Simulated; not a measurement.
# Atoms in HfS₂

HfS₂, trigonal, space group P3̄m1 (No. 164), a = 3.606 Å and c = 5.769 Å. This is the relaxed structure, by PBE with D3(BJ) dispersion.

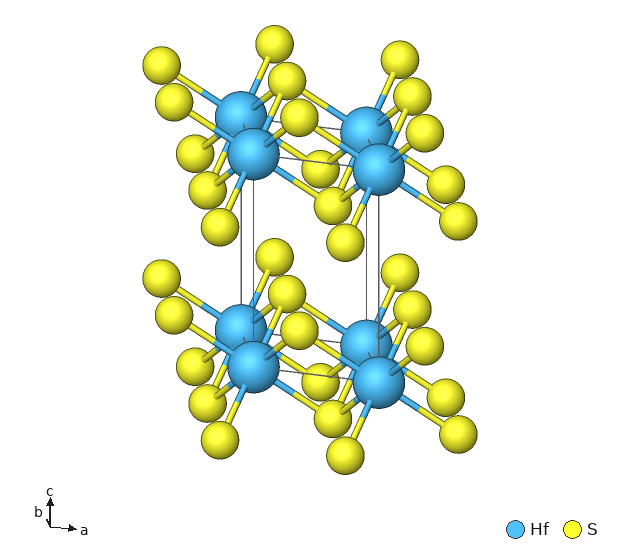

Thin lines mark the conventional cell. Atoms beyond the cell are drawn where they complete the neighbours of those inside.

**By how many S atoms is Hf surrounded, and in which shape?** Six S, at the corners of a regular octahedron, 2.54 Å away.

**And seen from S: to which atoms is it bound?** To three Hf.

**Which formula do these two numbers give?** Each Hf has 6 bonds to S and each S has 3 to Hf, so there are 6/3 = 2 S for each Hf: HfS₂.

Measured cost: 4.7 s on 8 threads of Arm Neoverse V1, shared host (cell relaxation, PBE+D3(BJ), HfS2, 3 atoms, k-mesh 9×9×4, cutoff 420 eV).
